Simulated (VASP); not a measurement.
# How the atoms sit in Ni₂Si

Ni₂Si, orthorhombic, space group Pnma (No. 62), with a = 4.912 Å, b = 3.694 Å and c = 6.990 Å. This is the relaxed structure, by r²SCAN with rVV10 dispersion in VASP.

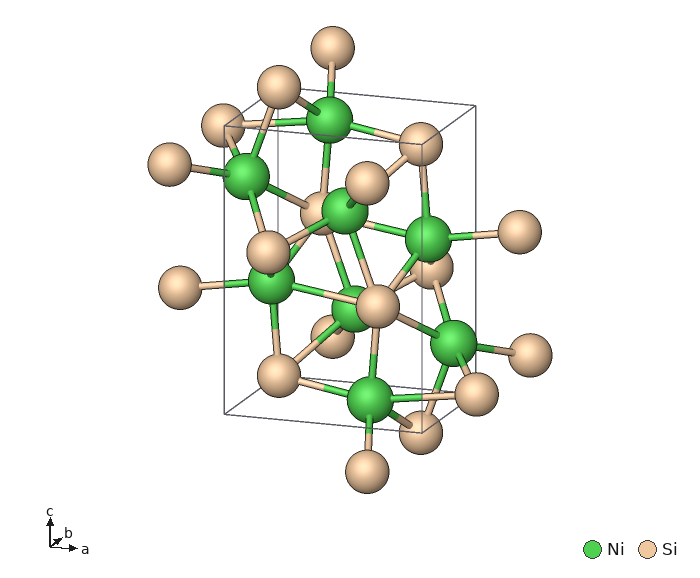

Thin lines mark the conventional cell. Atoms beyond the cell are drawn where they complete the neighbours of those inside.

Of the 8 Ni atoms in the cell, 4 have five Si neighbours, three at 2.32–2.39 Å and two at 2.54 Å, at the corners of a distorted square pyramid. The other 4 have five Si neighbours, four at 2.29–2.30 Å and one at 2.67 Å. Each Si is bound to ten Ni. Taken together, the bonds run through the whole crystal in three dimensions.

The conventional cell holds 4 formula units in 126.8 Å³, which makes a density of 7.62 g/cm³. The relaxed cell's volume is 2.8 % smaller than the measured one.

Cost of the run (VASP, cell relaxation, r2SCAN+rVV10, spin-polarised, SiNi2, 12 atoms, k-mesh 6×7×4, cutoff 400 eV): 12 min of wall time on 8 MPI ranks of Intel Xeon Platinum 8488C (Sapphire Rapids), shared host.
